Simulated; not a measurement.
# Electron–phonon renormalisation of the gap of Rb2Te, part 2 of 4

Aim: by how much do lattice vibrations shift the gap of Rb2Te at 0 K and on heating? The cell was relaxed beforehand at this level; its volume lies 10.1 % under that of the starting entry.

DFT LDA, scalar-relativistic, plane waves, PAW.

So far, gap on the ground-state mesh (eV): step 2 (tighter thresholds) 1.81; step 3 (effective masses) 1.81. The relaxed cell has a = 8.264 Å (conventional setting).

### 4. Linear response at Γ

Polar scattering is set by the two dielectric constants and the longitudinal optical modes, which linear response at the zone centre gives.

Contents of input.yaml:

```yaml
crystal:
  lattice:
    - [0.0, 4.1321096067, 4.1321096067]
    - [4.1321096067, 0.0, 4.1321096067]
    - [4.1321096067, 4.1321096067, 0.0]
  atoms:
    - { symbol: Rb, position: [0.25, 0.25, 0.25] }
    - { symbol: Rb, position: [0.75, 0.75, 0.75] }
    - { symbol: Te, position: [0.0, 0.0, 0.0] }
kpoints:
  mp_grid: { grid: [6, 6, 6] }
hamiltonian:
  xc: lda
scf:
  occupations: { method: fixed }
output:
  eigenvalues: true
phonons:
  method: dfpt
  dielectric: true
  rigid_motions: translations
```

Started as:

```bash
> dft run input.yaml --threads 16 --pin off --max-ram 61440MiB --backend cuda --events-out ev --progress --plain --runs-dir out --max-vram 78GiB
```

Numbers of over 12 decimals in the logs are rounded to 6 here.

The program printed:

```text
[...]
GPU FFT provider: cuFFT
GPU libraries: cuBLAS 13.8.1, cuFFT 12.4.0, cuSOLVER 12.3.2
[...]
Crystal: 3 atoms, lattice volume = 141.106 Å³
Basis set: ecut = 420 eV, 2733 PW (Γ), exchange–correlation on 80×80×80 points (8 copies of the dense FFT grid, shifted against one another)
Bands: 21, of which v1, the nominal top of the filled ones, is band 17 counted from 1 (16 counted from 0)
Symmetry: 48 space group operations
k-points: 46 of 216 (irreducible under 4 space group operations, time reversal used)
[...]
GPU buffer pool allocated for 64000 grid points (all kernels)
[...]
SCF iter   1: F=—  HF=-13171.770755 eV  |F-HF|=—  |Δ(HF+E_count)|=         —  Δρ=3.91e-3  dr2=1.12e-2  ethr=1.77e-3  ⟨swp⟩=5.0  Hψ=4010  notcnv=0  defer=62
[...]
SCF iter   8: F=-13171.767103 eV  HF=-13171.767103 eV  |F-HF|=4.91e-11  |Δ(HF+E_count)|=   1.13e-8  Δρ=2.09e-7  dr2=8.55e-11  ethr=1.00e-12  ⟨swp⟩=10.9  Hψ=8466  notcnv=0
SCF 1 converged in 8 iterations: F = -13171.767103 eV  dr2 = 8.55e-11
[...]
NSCF: frozen V_eff on 1 k-points
[...]
DFPT response loops at Γ: preconditioner auto → none (the input reference at scf.mixing.eps_inf says where Resta's filter doesn't serve); β = 0.50; Broyden in place of MSR1
── the response to a field inside a basis, on 6×6×6 k-points: an SCF that follows is theirs, and a resumed run solves both again ──
[...]
GPU FFT provider: cuFFT
GPU libraries: cuBLAS 13.8.1, cuFFT 12.4.0, cuSOLVER 12.3.2
[...]
Bands: 18, of which v1, the nominal top of the filled ones, is band 17 counted from 1 (16 counted from 0)
k-points: 28 of 216 (irreducible under 12 space group operations)
[...]
GPU buffer pool allocated for 64000 grid points (all kernels)
GPU transforms: band sums: pruned to the plane-wave sphere, on 40×40×40
Eigensolver: Dense (28 Hₖ)
SCF iter   1: F=—  HF=-13171.764043 eV  |F-HF|=—  |Δ(HF+E_count)|=         —  Δρ=5.80e-5  dr2=8.54e-7  ethr=1.00e-1
[...]
SCF iter   3: F=-13171.764043 eV  HF=-13171.764043 eV  |F-HF|=4.57e-9  |Δ(HF+E_count)|=   2.62e-9  Δρ=4.73e-6  dr2=1.58e-8  ethr=7.90e-10
SCF 1 converged in 3 iterations: F = -13171.764043 eV  dr2 = 1.58e-8
[...]
SCF converged after 8 iterations
Free energy (F): -13171.767103 eV
[...]
Internal energy: -13171.767103 eV  (E = F + TS)
E sigma→0 (E₀):  -13171.767103 eV
Fermi energy:    3.229966 eV
[...]
--- Band table (eV; the first three rows and the last of 46) ---
  k-point 0: bands = [... 13 lower, -5.5185, 2.9114, 2.9114, 2.9114, 5.0369, 7.4449, 7.4449, 9.7225]
  k-point 1: bands = [... 13 lower, -5.4253, 2.7334, 2.9565, 2.9565, 5.5937, 7.5073, 7.5073, 9.0397]
  k-point 2: bands = [... 13 lower, -5.2661, 2.5643, 3.0493, 3.0493, 6.5316, 7.7040, 7.7040, 8.0566]
  k-point 45: bands = [... 13 lower, -5.1540, 2.6881, 2.8175, 3.1820, 6.3571, 7.6947, 7.9519, 8.3409]
--- Phonons (Γ-DFPT): 2 representative perturbations + reference, on 46 of 216 k-points (Σ response iterations 14) ---
  k mesh reduced under 4 symmetry operations, with k and −k counted as one. Each operation leaves every solved perturbation unchanged. A smaller set is not considered because the run solves the response to a homogeneous field
  ASR residual: 3.401e-4 → 0.000e0 eV/Å²; symmetrization residual: 4.098e-5 eV/Å²
  ASR residual per site (eV/Å²): 3.40e-4 3.40e-4 4.31e-6
  Γ frequencies (cm⁻¹): 0.00 0.00 0.00 75.92 75.92 75.92 90.81 90.81 90.81
  ε∞ (high-frequency dielectric tensor):
        3.626377    -0.000000    -0.000000
       -0.000000     3.626377    -0.000000
       -0.000000    -0.000000     3.626377
  ε⁰ (static dielectric tensor: ions relaxed, cell fixed):
        5.684170     0.000000    -0.000000
        0.000000     5.684170    -0.000000
       -0.000000    -0.000000     5.684170
  ε⁰ − ε∞ (ionic part):
        2.057793     0.000000    -0.000000
        0.000000     2.057793    -0.000000
       -0.000000    -0.000000     2.057793
  softest optical mode at Γ: 75.92 cm⁻¹; the repairs (sum rule, projections) moved no ω² at Γ by more than (1.50 cm⁻¹)²
  Born effective charges Z* (e; rows j = field, columns β = displacement):
    site 0:
         0.94279    0.00000   -0.00000
         0.00000    0.94279    0.00000
        -0.00000   -0.00000    0.94279
    site 1:
         0.94279   -0.00000   -0.00000
        -0.00000    0.94279   -0.00000
         0.00000    0.00000    0.94279
    site 2:
        -1.88557   -0.00000    0.00000
         0.00000   -1.88557   -0.00000
        -0.00000   -0.00000   -1.88557
  Z* charge neutrality: 8.893e-4 e pre-enforcement
  solved inside a basis spanned on kpoints, on 6×6×6 k-points, its susceptibility summed on 10×10×10: ε∞ is read to err by 8.5e-3, Z* by 1.7e-2 e (field_mesh: kpoints solves on kpoints); Z* is corrected for what the basis lacks
  optical modes at Γ without the LO–TO term, one row a degenerate level:
      ω (cm⁻¹)  modes    IR ((D/Å)²/amu)
         75.92      3             0.0000
         90.81      3             3.3681
  optical modes at Γ + LO–TO along q̂ = [1.0000, 0.0000, 0.0000]:
      ω (cm⁻¹)  modes    IR ((D/Å)²/amu)
         75.92      3             0.0000
         90.81      2             2.2454
        113.69      1             1.1227
  optical modes at Γ + LO–TO along q̂ = [0.0000, 1.0000, 0.0000]:
      ω (cm⁻¹)  modes    IR ((D/Å)²/amu)
         75.92      3             0.0000
         90.81      2             2.2454
        113.69      1             1.1227
  optical modes at Γ + LO–TO along q̂ = [0.0000, 0.0000, 1.0000]:
      ω (cm⁻¹)  modes    IR ((D/Å)²/amu)
         75.92      3             0.0000
         90.81      2             2.2454
        113.69      1             1.1227
```

Wall time 6.8 s (1 × NVIDIA GB200 with 16 threads of Arm Neoverse V2, shared host); peak memory 1.8 GiB.

In the SCF lines HF is the Harris–Foulkes energy and dr2 the Hartree energy of the density residual, in eV; the loop may stop once dr2 is under the threshold and the program's other checks hold. Hψ counts applications of the Hamiltonian.

Numbers from this step:

* point group: m-3m

ε∞:

```
3.63 0.00 0.00
0.00 3.63 0.00
0.00 0.00 3.63
```

ε₀ (ions relaxed, fixed cell):

```
5.68 0.00 0.00
0.00 5.68 0.00
0.00 0.00 5.68
```

Born charge (rows field, columns displacement) (e), principal values of the symmetric part by kind of site:

```
atom  atoms with these values    low  middle   high   mean
 Rb1                        2   0.94    0.94   0.94   0.94
 Te3                        1  -1.89   -1.89  -1.89  -1.89
```

In full for Te3:

```
-1.89  0.00  0.00
 0.00 -1.89  0.00
 0.00  0.00 -1.89
```

Transverse modes. Infrared lines, with heights relative to the strongest:

```
position (cm⁻¹)  label  IR intensity ((D/A)^2/amu), degenerate modes summed, relative
             76    T2g                                                            0.0
             91    T1u                                                            100
```

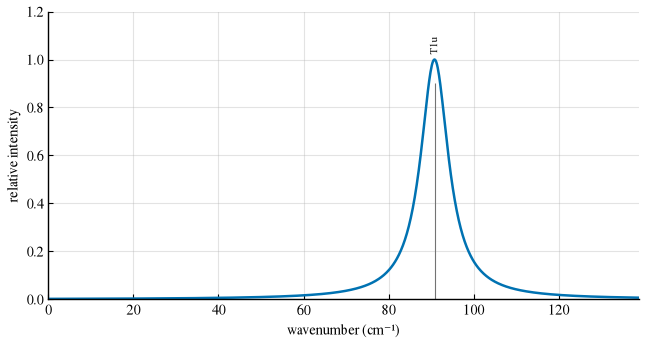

The infrared spectrum, broadened with Lorentzians of width 8 cm⁻¹; bars mark the lines.

No LO-TO term; unit eigenvectors of the mass-weighted matrix. The modes at Γ (shares of kinetic energy by element, %):

```
mode  frequency (cm⁻¹)  symmetry  Rb %  Te %
   1               0.0       T1u    57    43
   2               0.0       T1u    57    43
   3               0.0       T1u    57    43
   4              75.9       T2g   100     0
   5              75.9       T2g   100     0
   6              75.9       T2g   100     0
   7              90.8       T1u    43    57
   8              90.8       T1u    43    57
   9              90.8       T1u    43    57
```

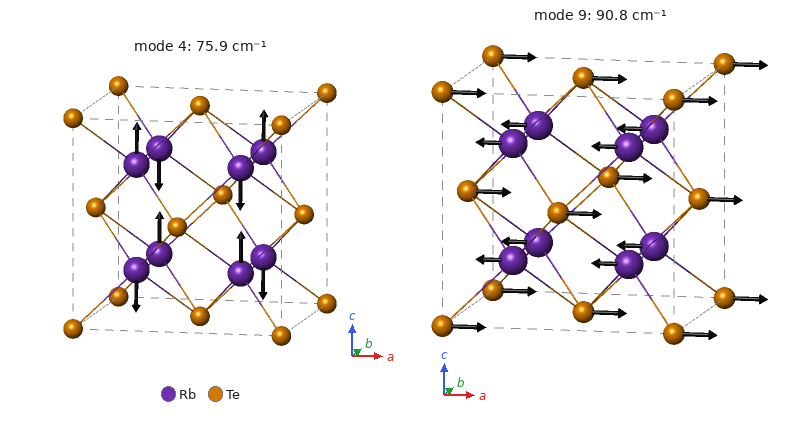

Displacement patterns of modes 4 and 9 at Γ; arrows are exaggerated. Some periodic images of atoms are drawn too.

The ions raise the dielectric constant from 3.63 to 5.68, as means over the axes. At Γ itself the modes leave out the LO-TO term; with it the longitudinal polar modes lie above their transverse partners.

### 5. Phonons, q mesh 2×2×2

input.yaml, the sections that differ from step 4:

```yaml
phonons:
  method: dfpt
  qmesh: [2, 2, 2]
  temperatures: { t_max: 1000, t_step: 50 }
  qpath:
    path:
      - [[0.0, 0.0, 0.0], [0.5, 0.0, 0.5], [0.5, 0.25, 0.75], [0.375, 0.375, 0.75], [0.0, 0.0, 0.0], [0.5, 0.5, 0.5], [0.625, 0.25, 0.625], [0.5, 0.25, 0.75], [0.5, 0.5, 0.5], [0.375, 0.375, 0.75]]
      - [[0.625, 0.25, 0.625], [0.5, 0.0, 0.5]]
    npoints: 10
# crystal, kpoints, hamiltonian, scf, output: as in step 4
```

The program printed:

```text
Warning: phonons: the dynamical matrix that this run interpolates holds no multipole term above the dipole-dipole one, and a site of this crystal is no centre of inversion, so its interpolated transverse optical and acoustic branches and sound speeds can stay off near Gamma, and the density of states and the thermodynamics with them. What a run solves at a wave vector of phonons.qpoints, Gamma apart, where the deck admits one, is free of this, and under fd what a larger phonons.supercell samples
[...]
Crystal: 3 atoms, lattice volume = 141.106 Å³
Basis set: ecut = 420 eV, 2733 PW (Γ), exchange–correlation on 80×80×80 points (8 copies of the dense FFT grid, shifted against one another)
Bands: 21, of which v1, the nominal top of the filled ones, is band 17 counted from 1 (16 counted from 0)
Symmetry: 48 space group operations
k-points: 16 of 216
[...]
SCF iter   1: F=—  HF=-13171.770765 eV  |F-HF|=—  |Δ(HF+E_count)|=         —  Δρ=3.91e-3  dr2=1.12e-2  ethr=1.77e-3  ⟨swp⟩=5.0  Hψ=1394  notcnv=0  defer=20
[...]
SCF iter   2: F=—  HF=-13171.767512 eV  |F-HF|=—  |Δ(HF+E_count)|=   3.25e-3  Δρ=1.97e-3  dr2=3.04e-3  ethr=3.29e-5  ⟨swp⟩=2.2  Hψ=637  notcnv=0  defer=28
[...]
SCF iter   9: F=-13171.767103 eV  HF=-13171.767103 eV  |F-HF|=1.82e-12  |Δ(HF+E_count)|=  7.82e-11  Δρ=7.27e-8  dr2=5.12e-12  ethr=1.00e-12  ⟨swp⟩=11.1  Hψ=2576  notcnv=0
SCF 1 converged in 9 iterations: F = -13171.767103 eV  dr2 = 5.12e-12
[...]
k-points: 30 of 216 (irreducible under 8 space group operations, time reversal used)
[...]
SCF iter   3: F=-13171.767103 eV  HF=-13171.767103 eV  |F-HF|=6.91e-11  |Δ(HF+E_count)|=  6.00e-11  Δρ=1.71e-7  dr2=7.96e-11  ethr=1.00e-12  ⟨swp⟩=7.0  Hψ=3178  notcnv=0
SCF 2 converged in 3 iterations: F = -13171.767103 eV  dr2 = 7.96e-11
[...]
Bands: 18, of which v1, the nominal top of the filled ones, is band 17 counted from 1 (16 counted from 0)
[...]
Eigensolver: Dense (28 Hₖ)
SCF iter   1: F=—  HF=-13171.764073 eV  |F-HF|=—  |Δ(HF+E_count)|=         —  Δρ=5.74e-5  dr2=8.35e-7  ethr=1.00e-1
[...]
SCF iter   2: F=—  HF=-13171.764073 eV  |F-HF|=—  |Δ(HF+E_count)|=   4.35e-7  Δρ=2.88e-5  dr2=2.65e-7  ethr=2.46e-9
SCF iter   3: F=-13171.764073 eV  HF=-13171.764073 eV  |F-HF|=4.57e-9  |Δ(HF+E_count)|=   3.32e-9  Δρ=4.67e-6  dr2=1.56e-8  ethr=7.79e-10
SCF 1 converged in 3 iterations: F = -13171.764073 eV  dr2 = 1.56e-8
[...]
DFPT response loops at q = (0, 0, 0) (fractional): preconditioner auto → none (the input reference at scf.mixing.eps_inf says where Resta's filter doesn't serve); β = 0.50; Anderson in place of MSR1
[...]
SCF converged after 9 iterations
Free energy (F): -13171.767103 eV
[...]
Internal energy: -13171.767103 eV  (E = F + TS)
E sigma→0 (E₀):  -13171.767103 eV
Fermi energy:    3.229961 eV
[...]
--- Band table (eV; the first three rows and the last of 16) ---
  k-point 0: bands = [... 13 lower, -5.5185, 2.9114, 2.9114, 2.9114, 5.0369, 7.4449, 7.4449, 9.7225]
  k-point 1: bands = [... 13 lower, -5.4253, 2.7334, 2.9565, 2.9565, 5.5937, 7.5073, 7.5073, 9.0397]
  k-point 2: bands = [... 13 lower, -5.2661, 2.5643, 3.0493, 3.0493, 6.5316, 7.7040, 7.7040, 8.0566]
  k-point 15: bands = [... 13 lower, -5.1408, 2.5101, 2.9744, 3.2227, 6.1509, 7.4431, 8.1975, 8.8244]
--- Phonons (Γ-DFPT): 2 representative perturbations + reference (Σ response iterations 11) ---
  ASR residual: 1.594e-4 → 0.000e0 eV/Å²; symmetrization residual: 2.368e-9 eV/Å²
  ASR residual per site (eV/Å²): 3.74e-5 3.74e-5 1.59e-4
  Γ frequencies (cm⁻¹): 0.00 0.00 0.00 75.92 75.92 75.92 90.81 90.81 90.81
  Unit cell's response to a homogeneous field: 3 representative field directions (Σ response iterations 12)
  ε∞ (high-frequency dielectric tensor):
        3.626374    -0.000000     0.000000
       -0.000000     3.626374     0.000000
        0.000000     0.000000     3.626374
  ε⁰ (static dielectric tensor): not given — the deck does not say what the cell's rigid motions are, and on a molecule in a box or a wire the rigid rotations would enter the sum over the modes at Γ. For a crystal or a slab, whose only rigid motions are the translations, set phonons.rigid_motions: translations.
  Born effective charges Z* (e; rows j = field, columns β = displacement):
    site 0:
         0.94279    0.00000    0.00000
        -0.00000    0.94279   -0.00000
         0.00000   -0.00000    0.94279
    site 1:
         0.94279    0.00000   -0.00000
        -0.00000    0.94279   -0.00000
        -0.00000    0.00000    0.94279
    site 2:
        -1.88557   -0.00000    0.00000
         0.00000   -1.88557    0.00000
         0.00000    0.00000   -1.88557
  Z* charge neutrality: 8.902e-4 e pre-enforcement
  solved inside a basis spanned on the 6×6×6 k-mesh, on 6×6×6 k-points, its susceptibility summed on 10×10×10: ε∞ is read to err by 8.5e-3, Z* by 1.7e-2 e; Z* is corrected for what the basis lacks
  optical modes at Γ without the LO–TO term, one row a degenerate level:
      ω (cm⁻¹)  modes    IR ((D/Å)²/amu)
         75.92      3             0.0000
         90.81      3             3.3681
  optical modes at Γ + LO–TO along q̂ = [1.0000, 0.0000, 0.0000]:
      ω (cm⁻¹)  modes    IR ((D/Å)²/amu)
         75.92      3             0.0000
         90.81      2             2.2454
        113.69      1             1.1227
  optical modes at Γ + LO–TO along q̂ = [0.0000, 1.0000, 0.0000]:
      ω (cm⁻¹)  modes    IR ((D/Å)²/amu)
         75.92      3             0.0000
         90.81      2             2.2454
        113.69      1             1.1227
  optical modes at Γ + LO–TO along q̂ = [0.0000, 0.0000, 1.0000]:
      ω (cm⁻¹)  modes    IR ((D/Å)²/amu)
         75.92      3             0.0000
         90.81      2             2.2454
        113.69      1             1.1227
--- Phonons (arbitrary-q DFPT): 3 irreducible q on the 2×2×2 mesh ---
  q = [0.0000, 0.0000, 0.0000] (star 1, of the zone-centre solve; hermiticity 2.14e-9, symmetrization 1.56e-11): -0.00 -0.00 0.00 75.92 75.92 75.92 90.81 90.81 90.81
  q = [0.0000, 0.0000, -0.5000] (star 4, 2 solved perturbations in 128 linear systems a pass and spin channel, the states on 32 of 216 k-point pairs; hermiticity 3.29e-10, symmetrization 5.27e-11): 31.26 31.26 69.80 69.80 72.01 80.35 83.63 91.20 91.20
[...]
sum rule: each row above includes the acoustic sum rule's correction from the zone centre's row sums; it moved no ω² by more than (0.58 cm⁻¹)²
  mesh force constants: q→R imaginary residual 2.30e-17; ASR residual 1.594e-4 → 0.000e0 eV/Å²; symmetrization residual 1.998e-15 eV/Å²
  interpolated dispersion: 103 rows × 9 modes
  density of states and harmonic sums: on the 14×14×14 q-mesh, interpolated from the force constants of a 2×2×2 supercell (with the dipole–dipole term)
  largest difference from the sums on the solved wave vectors: F 1.04e-1 eV, S 1.37e-4 and C_V 3.22e-5 eV/K
  zero-point energy: 0.038404 eV/cell   skipped modes (ω ≤ 0): 3   left out of the sums: 1.21e-4 of the cell's modes: C_V's classical limit lies that fraction below 3 k_B per atom; for a crystal, a wire or a layer, F and S can be off by more, and a phonons.interpolated_qmesh denser along its periods is the remedy for the sampling
```

Wall time 7.5 s (1 × NVIDIA GB200 with 16 threads); peak memory 1.7 GiB.

This step gave:

```yaml
eps_static_absent: rigid_motions_undeclared
lowest_frequency_on_the_path: 0 cm⁻¹
zero_point_energy: 0.03840 eV/cell
unstable_on_mesh: no
share_of_imaginary_modes: 0
highest_frequency_on_the_path_or_at_a_solved_wavevector: 113.1 cm⁻¹
mean_frequency: 68.8 cm⁻¹
debye_temperature_second_moment: 134 K, from the second moment of the spectrum
logarithmic_mean_frequency: 64.4 cm⁻¹
```

LO-TO term included. Phonon branches along the path, in cm⁻¹:

```
    point  branch 1  branch 2  branch 3  branch 4  branch 5  branch 6  branch 7  branch 8  branch 9
        Γ         0         0         0        76        76        76        91        91       114
        X        48        48        53        57        57        83        93        95        95
        W        53        54        56        56        57        87        87        87        97
        K        44        53        56        60        60        84        86        94        94
        Γ         0         0         0        76        76        76        91        91       114
        L        31        31        70        70        72        80        84        91        91
        U        44        53        56        60        60        84        86        94        94
        W        53        54        56        56        57        87        87        87        97
        L        31        31        70        70        72        80        84        91        91
        K        44        53        56        60        60        84        86        94        94
jump to U        44        53        56        60        60        84        86        94        94
        X        48        48        53        57        57        83        93        95        95
```

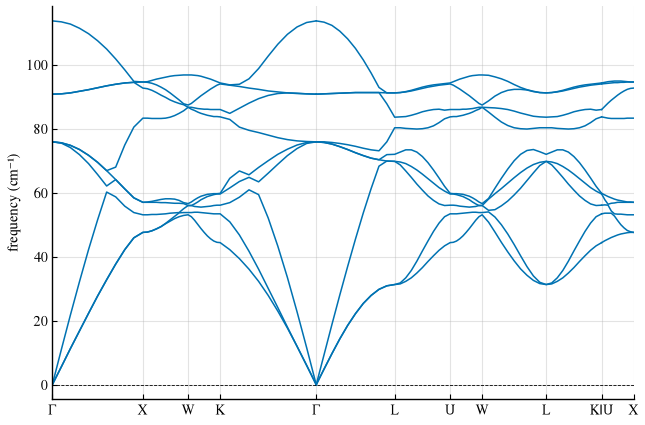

Phonon branches along the path.

The phonon density of states has structure finer than the step of the table below, so its rows give means over 10 cm⁻¹, whole bins alone (the curve runs from 0.5 to 114 cm⁻¹). Peaks (cm⁻¹: height): 63.5: 0.221, 75.5: 0.155, 92.5: 0.495.

Tetrahedra on 14 14 14, mean over bins of 1 cm⁻¹. Phonon density of states against wavenumber; means over each step:

```
wavenumber (cm⁻¹)  phonon density of states (1/cm⁻¹/cell)
               10                                 0.00389
               20                                  0.0177
               30                                  0.0580
               40                                  0.0836
               50                                  0.0647
               60                                   0.155
               70                                   0.142
               80                                  0.0770
               90                                   0.226
              100                                  0.0595
```

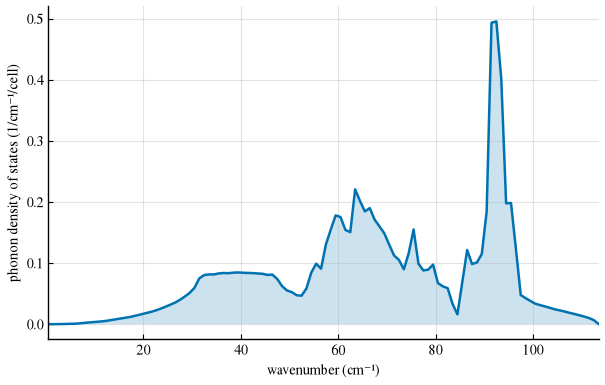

Phonon density of states against wavenumber.

[end of part 2 of 4]

[Launcher and loader lines and one remark on files are left out of these logs.]

[Logs are printed without paths, hosts, clocks, repeated set-up lines and the standing remarks that a program may print on its own settings, such as how far it seeks lower states.]

[Hosts, paths, dates, database ids (printed as entryN), source tags and the programs' standing remarks are cut or masked in the printed files.]
